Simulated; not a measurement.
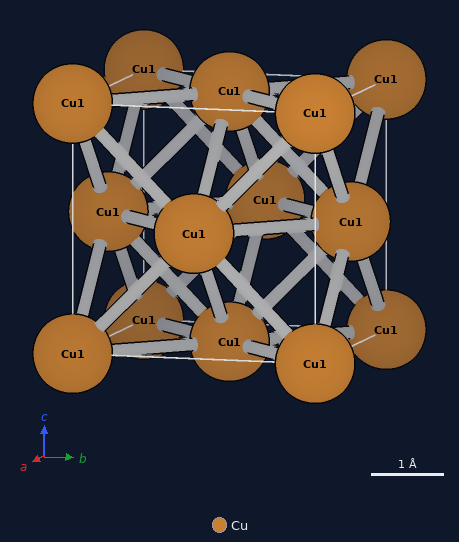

*The input geometry (ball-and-stick view of the cell 4 times as large as that of the calculation, set on its symmetry axes, seen slightly off an axis; atoms are numbered from 1 in the order of the input).*

Geometry relaxation of Cu

Cu (1 atom in the cell), computed with DFT, PBE, plane waves, PAW, no spin polarisation.

The structure derives from an entry of the Crystallography Open Database. Figures and captions count atoms from 1; the log counts them from 0 in places.

### Input
```yaml
crystal:
  lattice:
    - [0.0, 1.755881289, 1.755881289]
    - [1.755881289, 0.0, 1.755881289]
    - [1.755881289, 1.755881289, 0.0]
  atoms:
    - { symbol: Cu, position: [0.0, 0.0, 0.0] }
basis:
  ecutwfc: 420
kpoints:
  mp_grid: { grid: [20, 20, 20] }
hamiltonian:
  xc: pbe
scf:
  occupations: { method: fermi_dirac, width: 0.15 }
  initial_density: { chi_scale: 0.3 }
output:
  forces: true
  eigenvalues: true
  stress: true
relax:
  adjacent_minimum: "off"
  f_tol: 0.001
  max_steps: 60
  cell: { stress_tol: 0.02, p_target: 35.0 }
```

Command:
```bash
dft run input.yaml --threads 1 --pin off --max-ram 3072MiB --backend cpu --events-out ev --progress --plain --runs-dir out
```

### Log
```
Engine: dft, x86_64-unknown-linux-gnu
Pseudopotentials: kind: paw
Pseudopotential: Cu, paw, valence charge 19, recommended cutoff 420 eV (normal), Cu.paw
Functional definition: PBE
  parameter kappa = 0.804
  parameter beta = 0.06672455060314922
  exchange = pbe_x(kappa = kappa, mu = beta*pi^2/3)
  correlation = pbe_c(beta = beta)
Crystal: 1 atoms, lattice volume = 10.827 Å³
Basis set: ecut = 420 eV, 181 PW (Γ), exchange–correlation on 36×36×36 points (8 copies of the dense FFT grid, shifted against one another)
Bands: 14, of which v1, the nominal top of the filled ones, is band 10 counted from 1 (9 counted from 0)
Symmetry: 48 space group operations
Space group: Fm-3m (ITA 225), of the structure as read, at distance tolerance 2.2e-5 Å
k-points: 256 of 8000
Non-local potential: Cu, projectors of the file, l = 0: 3, l = 1: 2, l = 2: 3, l = 3: 1
PAW form: soft (Blöchl's): semilocal exchange-correlation on the pseudo side does not see the compensation charge
PAW one-centre angular grid: Cu, 590 points (default); XC on 64 Gauss nodes
Initial density: superposition of atomic densities (chi_scale 0.3, normalization cell)
Initial wavefunctions: pseudopotential atomic-orbital guess
Functional: x = pbe(κ = 0.804, μ = 0.2195149727645171), c = pbe(β = 0.06672455060314922)
SCF iter   1: F=—  HF=-6626.082656 eV  |F-HF|=—  |Δ(HF+E_count)|=         —  Δρ=2.75e-1  dr2=4.91e0  ethr=3.10e-3  ⟨swp⟩=4.9  Hψ=17681  notcnv=0
preconditioner: auto → none  [metal: Δε(μ)=0.027 eV  Ē_g=16.910 eV  σ=0.150 eV  W_gap=0.04  n_scr=0 (ndim 8)  ℏωp=37.4 eV  f_vac=0.000  D(μ)=0.43/eV (n_scr^D=0)]
SCF iter   2: F=—  HF=-6625.148907 eV  |F-HF|=—  |Δ(HF+E_count)|=   9.34e-1  Δρ=3.93e-2  dr2=1.25e-1  ethr=3.10e-3  ⟨swp⟩=3.1  Hψ=9077  notcnv=0  defer=5
SCF iter   3: F=—  HF=-6625.131123 eV  |F-HF|=—  |Δ(HF+E_count)|=   1.78e-2  Δρ=1.97e-2  dr2=2.82e-2  ethr=6.59e-4  ⟨swp⟩=1.6  Hψ=5143  notcnv=0  defer=5
SCF iter   4: F=—  HF=-6625.128278 eV  |F-HF|=—  |Δ(HF+E_count)|=   2.85e-3  Δρ=7.16e-4  dr2=1.81e-5  ethr=1.48e-4  ⟨swp⟩=1.0  Hψ=3579  notcnv=0  defer=5
SCF iter   5: F=—  HF=-6625.128314 eV  |F-HF|=—  |Δ(HF+E_count)|=   3.67e-5  Δρ=1.04e-4  dr2=5.75e-7  ethr=9.52e-8  ⟨swp⟩=2.1  Hψ=5404  notcnv=0  defer=5
SCF iter   6: F=-6625.128314 eV  HF=-6625.128314 eV  |F-HF|=4.54e-9  |Δ(HF+E_count)|=   1.36e-8  Δρ=1.16e-5  dr2=9.96e-9  ethr=5.26e-10  ⟨swp⟩=5.7  Hψ=16795  notcnv=0
SCF 1 converged in 6 iterations: F = -6625.128314 eV  dr2 = 9.96e-9
  greatest PAW one-centre occupation: 1.000 electrons in one spin orbital (limit 2), on the Cu atom at site 0 (counted from 0), in its partial waves of l = 0
relax step   1: F+E_penalty+E_count = -6625.12831430 eV  Δ(F+E_penalty+E_count) = +0.000e0 eV  max|allowed force component| = 0.000e0 eV/Å  Δτ_max = 0.0000 Å  P = +18.001 GPa  Ω = 10.827 Å³  (6 SCF iters, dr2 threshold 1.00e-7 eV, accepted)
Crystal: 1 atoms, lattice volume = 10.386 Å³
Initial density: handed on by an earlier stage of this run
Initial wavefunctions: those handed on with the density
iter 1 solved again at ethr=7.82e-5 eV; its pass at ethr=3.10e-3 eV (dr2=1.49e-2 eV) is discarded
SCF iter   1: F=—  HF=-6625.069057 eV  |F-HF|=—  |Δ(HF+E_count)|=         —  Δρ=1.51e-2  dr2=1.49e-2  ethr=7.82e-5  ⟨swp⟩=1.0  Hψ=23266  notcnv=0
preconditioner: auto → none  [metal: Δε(μ)=0.076 eV  Ē_g=18.582 eV  σ=0.150 eV  W_gap=0.13  n_scr=0 (ndim 8)  ℏωp=38.2 eV  f_vac=0.000  D(μ)=0.28/eV (n_scr^D=0)]
SCF iter   2: F=—  HF=-6625.069853 eV  |F-HF|=—  |Δ(HF+E_count)|=   7.95e-4  Δρ=1.62e-2  dr2=1.32e-2  ethr=7.82e-5  ⟨swp⟩=2.1  Hψ=6267  notcnv=0
SCF iter   3: F=—  HF=-6625.065655 eV  |F-HF|=—  |Δ(HF+E_count)|=   4.20e-3  Δρ=1.12e-3  dr2=6.14e-5  ethr=6.97e-5  ⟨swp⟩=2.1  Hψ=5705  notcnv=0
SCF iter   4: F=—  HF=-6625.065597 eV  |F-HF|=—  |Δ(HF+E_count)|=   5.75e-5  Δρ=5.30e-4  dr2=8.39e-6  ethr=3.23e-7  ⟨swp⟩=2.1  Hψ=6087  notcnv=0
SCF iter   5: F=—  HF=-6625.065612 eV  |F-HF|=—  |Δ(HF+E_count)|=   1.47e-5  Δρ=1.43e-4  dr2=8.37e-7  ethr=4.42e-8  ⟨swp⟩=2.0  Hψ=5022  notcnv=0
SCF iter   6: F=-6625.065612 eV  HF=-6625.065612 eV  |F-HF|=2.71e-10  |Δ(HF+E_count)|=   4.03e-8  Δρ=2.36e-6  dr2=1.35e-10  ethr=5.26e-10  ⟨swp⟩=5.1  Hψ=17474  notcnv=0
SCF 2 converged in 6 iterations: F = -6625.065612 eV  dr2 = 1.35e-10
relax step   2: F+E_penalty+E_count = -6625.06561209 eV  Δ(F+E_penalty+E_count) = +6.270e-2 eV  max|allowed force component| = 0.000e0 eV/Å  Δτ_max = 0.0000 Å  P = +28.254 GPa  Ω = 10.386 Å³  energy of the carried Pulay correction = +4.541e-4 eV  (6 SCF iters, dr2 threshold 1.00e-7 eV, accepted)
Crystal: 1 atoms, lattice volume = 10.115 Å³
iter 1 solved again at ethr=3.04e-5 eV; its pass at ethr=3.10e-3 eV (dr2=5.78e-3 eV) is discarded
SCF iter   1: F=—  HF=-6625.013180 eV  |F-HF|=—  |Δ(HF+E_count)|=         —  Δρ=9.47e-3  dr2=5.73e-3  ethr=3.04e-5  ⟨swp⟩=1.0  Hψ=23013  notcnv=0
preconditioner: auto → none  [metal: Δε(μ)=0.051 eV  Ē_g=18.945 eV  σ=0.150 eV  W_gap=0.08  n_scr=0 (ndim 8)  ℏωp=38.7 eV  f_vac=0.000  D(μ)=0.28/eV (n_scr^D=0)]
SCF iter   2: F=—  HF=-6625.013394 eV  |F-HF|=—  |Δ(HF+E_count)|=   2.13e-4  Δρ=9.90e-3  dr2=4.75e-3  ethr=3.01e-5  ⟨swp⟩=2.1  Hψ=5676  notcnv=0
SCF iter   3: F=—  HF=-6625.011863 eV  |F-HF|=—  |Δ(HF+E_count)|=   1.53e-3  Δρ=7.84e-4  dr2=4.17e-5  ethr=2.50e-5  ⟨swp⟩=2.1  Hψ=5138  notcnv=0
SCF iter   4: F=—  HF=-6625.011836 eV  |F-HF|=—  |Δ(HF+E_count)|=   2.74e-5  Δρ=3.65e-4  dr2=3.81e-6  ethr=2.19e-7  ⟨swp⟩=2.0  Hψ=5313  notcnv=0
SCF iter   5: F=—  HF=-6625.011843 eV  |F-HF|=—  |Δ(HF+E_count)|=   6.97e-6  Δρ=9.94e-5  dr2=3.16e-7  ethr=2.00e-8  ⟨swp⟩=2.0  Hψ=5351  notcnv=0
SCF iter   6: F=-6625.011843 eV  HF=-6625.011843 eV  |F-HF|=5.73e-10  |Δ(HF+E_count)|=   8.06e-8  Δρ=3.98e-6  dr2=3.23e-10  ethr=5.26e-10  ⟨swp⟩=4.9  Hψ=16301  notcnv=0
SCF 3 converged in 6 iterations: F = -6625.011843 eV  dr2 = 3.23e-10
relax step   3: F+E_penalty+E_count = -6625.01184276 eV  Δ(F+E_penalty+E_count) = +5.377e-2 eV  max|allowed force component| = 0.000e0 eV/Å  Δτ_max = 0.0000 Å  P = +35.817 GPa  Ω = 10.115 Å³  energy of the carried Pulay correction = +7.426e-4 eV  (6 SCF iters, dr2 threshold 1.00e-7 eV, accepted)
Crystal: 1 atoms, lattice volume = 10.143 Å³
iter 1 solved again at ethr=3.24e-7 eV; its pass at ethr=3.10e-3 eV (dr2=6.16e-5 eV) is discarded
SCF iter   1: F=—  HF=-6625.017970 eV  |F-HF|=—  |Δ(HF+E_count)|=         —  Δρ=9.83e-4  dr2=6.21e-5  ethr=3.24e-7  ⟨swp⟩=2.0  Hψ=21379  notcnv=0
preconditioner: auto → none  [metal: Δε(μ)=0.082 eV  Ē_g=18.984 eV  σ=0.150 eV  W_gap=0.13  n_scr=0 (ndim 8)  ℏωp=38.7 eV  f_vac=0.000  D(μ)=0.27/eV (n_scr^D=0)]
SCF iter   2: F=—  HF=-6625.017972 eV  |F-HF|=—  |Δ(HF+E_count)|=   2.01e-6  Δρ=1.03e-3  dr2=5.19e-5  ethr=3.24e-7  ⟨swp⟩=2.1  Hψ=5168  notcnv=0
SCF iter   3: F=—  HF=-6625.017956 eV  |F-HF|=—  |Δ(HF+E_count)|=   1.67e-5  Δρ=1.02e-4  dr2=8.33e-7  ethr=2.73e-7  ⟨swp⟩=2.0  Hψ=4856  notcnv=0
SCF iter   4: F=-6625.017956 eV  HF=-6625.017956 eV  |F-HF|=4.76e-8  |Δ(HF+E_count)|=   9.65e-8  Δρ=3.80e-5  dr2=4.44e-8  ethr=5.26e-10  ⟨swp⟩=5.1  Hψ=17552  notcnv=0
SCF 4 converged in 4 iterations: F = -6625.017956 eV  dr2 = 4.44e-8
relax step   4: F+E_penalty+E_count = -6625.01795564 eV  Δ(F+E_penalty+E_count) = -6.113e-3 eV  max|allowed force component| = 0.000e0 eV/Å  Δτ_max = 0.0000 Å  P = +34.992 GPa  Ω = 10.143 Å³  energy of the carried Pulay correction = +7.126e-4 eV  (4 SCF iters, dr2 threshold 1.00e-7 eV, accepted)
Initial wavefunctions: pseudopotential atomic-orbital guess (no wavefunctions were taken with the density)
iter 1 solved again at ethr=2.81e-9 eV; its pass at ethr=3.10e-3 eV (dr2=5.33e-7 eV) is discarded
SCF iter   1: F=—  HF=-6625.017063 eV  |F-HF|=—  |Δ(HF+E_count)|=         —  Δρ=2.06e-4  dr2=9.82e-7  ethr=2.81e-9  ⟨swp⟩=3.3  Hψ=29606  notcnv=0
preconditioner: auto → none  [metal: Δε(μ)=0.081 eV  Ē_g=18.979 eV  σ=0.150 eV  W_gap=0.13  n_scr=0 (ndim 8)  ℏωp=38.7 eV  f_vac=0.000  D(μ)=0.27/eV (n_scr^D=0)]
SCF iter   2: F=—  HF=-6625.017064 eV  |F-HF|=—  |Δ(HF+E_count)|=   1.27e-6  Δρ=3.13e-4  dr2=5.27e-6  ethr=2.81e-9  ⟨swp⟩=2.0  Hψ=6065  notcnv=0
SCF iter   3: F=—  HF=-6625.017066 eV  |F-HF|=—  |Δ(HF+E_count)|=   1.57e-6  Δρ=2.98e-4  dr2=4.54e-6  ethr=2.81e-9  ⟨swp⟩=2.0  Hψ=6079  notcnv=0
SCF iter   4: F=—  HF=-6625.017064 eV  |F-HF|=—  |Δ(HF+E_count)|=   1.59e-6  Δρ=8.61e-6  dr2=1.90e-9  ethr=2.81e-9  ⟨swp⟩=2.0  Hψ=6047  notcnv=0
SCF iter   5: F=—  HF=-6625.017064 eV  |F-HF|=—  |Δ(HF+E_count)|=   3.21e-9  Δρ=1.03e-6  dr2=2.79e-11  ethr=9.99e-12  ⟨swp⟩=2.5  Hψ=5696  notcnv=0
SCF iter   6: F=-6625.017064 eV  HF=-6625.017064 eV  |F-HF|=0.00e0  |Δ(HF+E_count)|=  3.64e-11  Δρ=2.38e-8  dr2=1.29e-14  ethr=1.00e-12  ⟨swp⟩=4.1  Hψ=15244  notcnv=0
SCF 5 converged in 6 iterations: F = -6625.017064 eV  dr2 = 1.29e-14
relax step   5: F+E_penalty+E_count = -6625.01706427 eV  Δ(F+E_penalty+E_count) = +8.914e-4 eV  max|allowed force component| = 0.000e0 eV/Å  Δτ_max = 0.0000 Å  P = +35.069 GPa  Ω = 10.143 Å³  stress off target by 6.93e-2 GPa  SCF on the basis re-selected at this cell (its energy is not comparable with the rows above)  (6 SCF iters)
basis re-selected at this cell: Δ(F+E_penalty+E_count) = +8.914e-4 eV, ΔP = +0.077 GPa vs the last step (what re-selecting the basis moved, of the pressure what is left beyond the Pulay correction that the steps carried, after the strain that the cell walked since its last selection, with what the two solves' SCF thresholds leave and, on support functions, any second-order correction that the steps lacked; it is no measure of the basis error at this ecutwfc). This SCF's stress stands 6.93e-2 GPa from its target on what of the cell is left free (relax.cell.stress_tol is 2.00e-2 GPa) and its largest allowed force component is 0.00e0 eV/Å (relax.f_tol is 1.00e-3 eV/Å): not within both, so this SCF does not close the relaxation
Crystal: 1 atoms, lattice volume = 10.145 Å³
iter 1 solved again at ethr=2.29e-9 eV; its pass at ethr=3.10e-3 eV (dr2=4.35e-7 eV) is discarded
SCF iter   1: F=—  HF=-6625.017574 eV  |F-HF|=—  |Δ(HF+E_count)|=         —  Δρ=8.28e-5  dr2=4.42e-7  ethr=2.29e-9  ⟨swp⟩=2.3  Hψ=21418  notcnv=0
preconditioner: auto → none  [metal: Δε(μ)=0.081 eV  Ē_g=18.976 eV  σ=0.150 eV  W_gap=0.13  n_scr=0 (ndim 8)  ℏωp=38.7 eV  f_vac=0.000  D(μ)=0.27/eV (n_scr^D=0)]
SCF iter   2: F=—  HF=-6625.017574 eV  |F-HF|=—  |Δ(HF+E_count)|=   2.60e-7  Δρ=8.68e-5  dr2=3.66e-7  ethr=2.29e-9  ⟨swp⟩=2.1  Hψ=5178  notcnv=0
SCF iter   3: F=-6625.017574 eV  HF=-6625.017574 eV  |F-HF|=4.62e-9  |Δ(HF+E_count)|=   1.18e-7  Δρ=8.77e-6  dr2=6.15e-9  ethr=6.32e-11  ⟨swp⟩=3.4  Hψ=14602  notcnv=0
SCF 6 converged in 3 iterations: F = -6625.017574 eV  dr2 = 6.15e-9
relax step   6: F+E_penalty+E_count = -6625.01757380 eV  Δ(F+E_penalty+E_count) = -5.095e-4 eV  max|allowed force component| = 0.000e0 eV/Å  Δτ_max = 0.0000 Å  P = +35.001 GPa  Ω = 10.145 Å³  energy of the carried Pulay correction = -2.751e-6 eV  (3 SCF iters, dr2 threshold 1.20e-8 eV, accepted)
iter 1 solved again at ethr=2.42e-9 eV; its pass at ethr=3.10e-3 eV (dr2=4.60e-7 eV) is discarded
SCF iter   1: F=—  HF=-6625.017578 eV  |F-HF|=—  |Δ(HF+E_count)|=         —  Δρ=9.24e-6  dr2=6.72e-9  ethr=2.42e-9  ⟨swp⟩=3.4  Hψ=29684  notcnv=0
SCF iter   2: F=—  HF=-6625.017577 eV  |F-HF|=—  |Δ(HF+E_count)|=   2.66e-7  Δρ=1.04e-5  dr2=4.26e-9  ethr=3.54e-11  ⟨swp⟩=2.0  Hψ=5226  notcnv=0
SCF iter   3: F=—  HF=-6625.017577 eV  |F-HF|=—  |Δ(HF+E_count)|=   1.04e-9  Δρ=1.92e-6  dr2=2.28e-10  ethr=2.24e-11  ⟨swp⟩=2.0  Hψ=4924  notcnv=0
SCF iter   4: F=—  HF=-6625.017577 eV  |F-HF|=—  |Δ(HF+E_count)|=  2.16e-10  Δρ=1.93e-6  dr2=1.40e-10  ethr=1.20e-12  ⟨swp⟩=2.0  Hψ=5044  notcnv=0
SCF iter   5: F=—  HF=-6625.017577 eV  |F-HF|=—  |Δ(HF+E_count)|=  5.46e-11  Δρ=9.56e-7  dr2=3.51e-11  ethr=1.00e-12  ⟨swp⟩=1.0  Hψ=3584  notcnv=0
SCF iter   6: F=—  HF=-6625.017577 eV  |F-HF|=—  |Δ(HF+E_count)|=  1.36e-11  Δρ=2.29e-7  dr2=2.02e-12  ethr=1.00e-12  ⟨swp⟩=1.0  Hψ=3584  notcnv=0
SCF iter   7: F=-6625.017577 eV  HF=-6625.017577 eV  |F-HF|=1.82e-12  |Δ(HF+E_count)|=  2.73e-12  Δρ=2.43e-8  dr2=2.30e-14  ethr=1.00e-12  ⟨swp⟩=4.4  Hψ=12084  notcnv=0
SCF 7 converged in 7 iterations: F = -6625.017577 eV  dr2 = 2.30e-14
relax step   7: F+E_penalty+E_count = -6625.01757734 eV  Δ(F+E_penalty+E_count) = -3.542e-6 eV  max|allowed force component| = 0.000e0 eV/Å  Δτ_max = 0.0000 Å  P = +35.000 GPa  Ω = 10.145 Å³  stress off target by 2.16e-4 GPa  SCF on the basis re-selected at this cell (its energy is not comparable with the rows above)  (7 SCF iters)
```

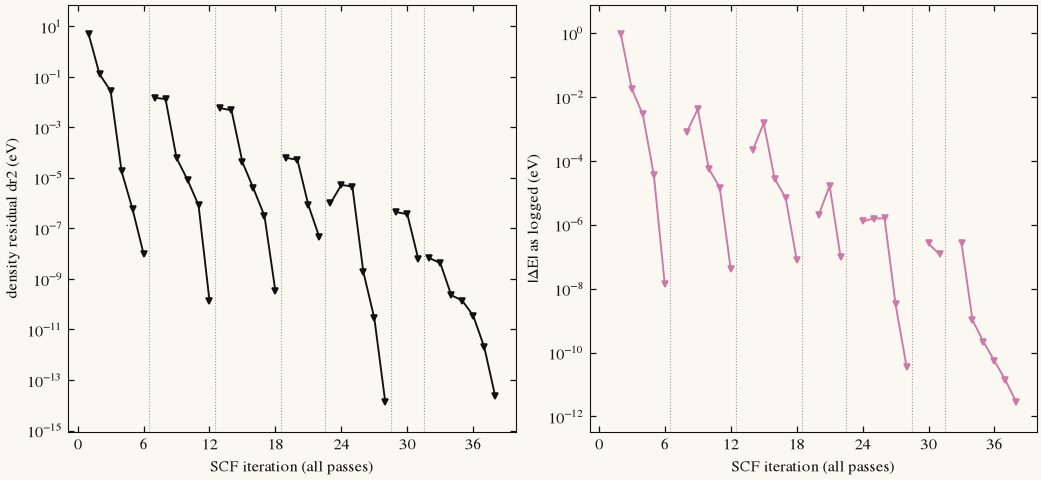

*Convergence of the self-consistent field: density residual dr2 and size of the energy change against the SCF iteration. The dotted lines part the SCF passes of the relaxation: geometry steps, rejected trials and re-solves on a re-selected basis.*

The 7 passes take 3 to 7 iterations each, 38 in all.

```
basis re-selected at this cell: Δ(F+E_penalty+E_count) = -3.542e-6 eV, ΔP = -0.001 GPa vs the last step (what re-selecting the basis moved, of the pressure what is left beyond the Pulay correction that the steps carried, after the strain that the cell walked since its last selection, with what the two solves' SCF thresholds leave and, on support functions, any second-order correction that the steps lacked; it is no measure of the basis error at this ecutwfc). This SCF's stress stands 2.16e-4 GPa from its target on what of the cell is left free (relax.cell.stress_tol is 2.00e-2 GPa) and its largest allowed force component is 0.00e0 eV/Å (relax.f_tol is 1.00e-3 eV/Å): within both
SCF converged after 7 iterations
Free energy (F): -6625.017577 eV
Harris-Foulkes:  -6625.017577 eV  (|F-HF|=1.82e-12)
Internal energy: -6624.997326 eV  (E = F + TS)
E sigma→0 (E₀):  -6625.007452 eV
Entropy (-TS):   -0.020251 eV (-20.251 meV/atom)
Fermi energy:    20.365528 eV
--- Per-component energies (eV) ---
  E_band       = -300.733517
  E_kinetic    = 302.269085
  E_local      = -3766.070569  (includes V_loc(G=0)·N_el)
  E_nonlocal   = 388.340043
  E_hartree    = 1670.267376
  E_xc         = -91.055723
  E_vxc        = -117.616708  (∫ρ·V_xc dr)
  E_paw        = -1660.971203  (= ΣΔE_a)
  E_vpaw       = -448.190444  (= ΣTr[D̂ρ^β])
  E_aug_tail   = 0.000312  (compensation charges beyond the density's cutoff)
  E_ewald      = -3467.776647
  E_smearing   = -0.020251  (= −TS)
  E_closure    = 0.000000  (closes the sum)
  Σ components = -6625.017577   (vs F -6625.017577, Δ=0.00e0)
--- Forces (eV/Å), atoms counted from 1 ---
  atom   1  Cu    -0.00000000    -0.00000000    -0.00000000
  max |Σ_I F_I| component: 7.40e-32 eV/Å
--- Stress (GPa, compression-positive) ---
       34.999784       0.000000       0.000000
        0.000000      34.999784       0.000000
        0.000000       0.000000      34.999784
  P = ⅓ Tr σ = 34.9998 GPa (349.998 kbar)
--- Band table (eV; the first three rows and the last of 256) ---
  k-point 0: bands = ["-92.6763", "-49.9403", "-49.9403", "-49.9403", "9.6692", "16.7899", "16.7899", "16.7899", "17.8450", "17.8450", "44.1323", "47.8321", "47.8321", "47.8321"]
  k-point 1: bands = ["-92.6756", "-49.9450", "-49.9410", "-49.9410", "9.7713", "16.7642", "16.8120", "16.8120", "17.8357", "17.8357", "43.7589", "46.4060", "47.5272", "47.5272"]
  k-point 2: bands = ["-92.6736", "-49.9589", "-49.9430", "-49.9430", "10.0741", "16.6927", "16.8713", "16.8713", "17.8146", "17.8146", "42.0293", "45.3105", "46.9293", "46.9293"]
  k-point 255: bands = ["-92.6389", "-50.0683", "-50.0683", "-50.0143", "15.3285", "16.1198", "16.1198", "17.7803", "18.7560", "27.1178", "27.1178", "29.4030", "30.5481", "50.8115"]
--- Relaxed structure (5 steps of the walk, 5 accepted, 2 SCFs on fresh bases) ---
  F+E_penalty+E_count = -6625.01757734 eV   max|allowed force component| = 0.000e0 eV/Å   (the final SCF, on the basis selected at the relaxed cell)
  cell:  # Å, volume = 10.1450 Å³
    - [2.6392434779574697e-34, 1.7182017942303747, 1.7182017942303747]
    - [1.7182017942303747, 2.832310318304239e-34, 1.7182017942303747]
    - [1.7182017942303747, 1.7182017942303747, 1.8132359070187043e-34]
  atoms:
    - { symbol: Cu, position: [0.0, 0.0, 0.0] }
```

### Trajectory as extended XYZ (Å, eV, eV/Å), 7 frames, from step=1 to step=7
```
1
Lattice="0.0000 1.7559 1.7559 1.7559 0.0000 1.7559 1.7559 1.7559 0.0000" Properties=species:S:1:pos:R:3:forces:R:3 step=1 energy=-6625.12831 pressure_GPa=18.00
Cu    0.0000    0.0000    0.0000    0.0000   0.0000   0.0000
1
Lattice="0.0000 1.7317 1.7317 1.7317 0.0000 1.7317 1.7317 1.7317 0.0000" Properties=species:S:1:pos:R:3:forces:R:3 step=2 energy=-6625.06561 pressure_GPa=28.25
Cu    0.0000    0.0000    0.0000    0.0000   0.0000   0.0000
1
Lattice="0.0000 1.7165 1.7165 1.7165 0.0000 1.7165 1.7165 1.7165 0.0000" Properties=species:S:1:pos:R:3:forces:R:3 step=3 energy=-6625.01184 pressure_GPa=35.82
Cu    0.0000    0.0000    0.0000    0.0000   0.0000   0.0000
1
Lattice="0.0000 1.7181 1.7181 1.7181 0.0000 1.7181 1.7181 1.7181 0.0000" Properties=species:S:1:pos:R:3:forces:R:3 step=4 energy=-6625.01796 pressure_GPa=34.99
Cu    0.0000    0.0000    0.0000    0.0000   0.0000   0.0000
1
Lattice="0.0000 1.7181 1.7181 1.7181 0.0000 1.7181 1.7181 1.7181 0.0000" Properties=species:S:1:pos:R:3:forces:R:3 step=5 energy=-6625.01706 pressure_GPa=35.07
Cu    0.0000    0.0000    0.0000    0.0000   0.0000   0.0000
1
Lattice="0.0000 1.7182 1.7182 1.7182 0.0000 1.7182 1.7182 1.7182 0.0000" Properties=species:S:1:pos:R:3:forces:R:3 step=6 energy=-6625.01757 pressure_GPa=35.00
Cu    0.0000    0.0000    0.0000    0.0000   0.0000   0.0000
1
Lattice="0.0000 1.7182 1.7182 1.7182 0.0000 1.7182 1.7182 1.7182 0.0000" Properties=species:S:1:pos:R:3:forces:R:3 step=7 energy=-6625.01758 pressure_GPa=35.00
Cu    0.0000    0.0000    0.0000    0.0000   0.0000   0.0000
```

### Key numbers

| quantity | value |
| --- | --- |
| outcome | converged |
| space group (tolerance 0.01 Å) | Fm-3m (225) |
| electrons treated | 19 |
| free energy | −6625.0176 eV |
| Fermi energy | 20.366 eV |
| gap on the k-point mesh | none (metallic) |
| pressure | 35.00 GPa |
| final volume | 10.15 Å³ |
| largest force (length of the vector) at the end | under 0.001 eV/Å |
| final cell | a = 2.430 Å, b = 2.430 Å, c = 2.430 Å, α = 60.00°, β = 60.00°, γ = 60.00° |
| hardware | 1 thread of AMD EPYC (Zen 3), 32 GiB of memory available, shared host |
| wall time | 15 s |
| peak memory | 0.36 GiB |

### Notes

Settings chosen away from the usual ones: scf.initial_density.chi_scale set to 0.3. Results for this metal are sensitive to the k-point mesh. The cell was relaxed to the target pressure of the input; what is minimised is then the enthalpy E + pV.
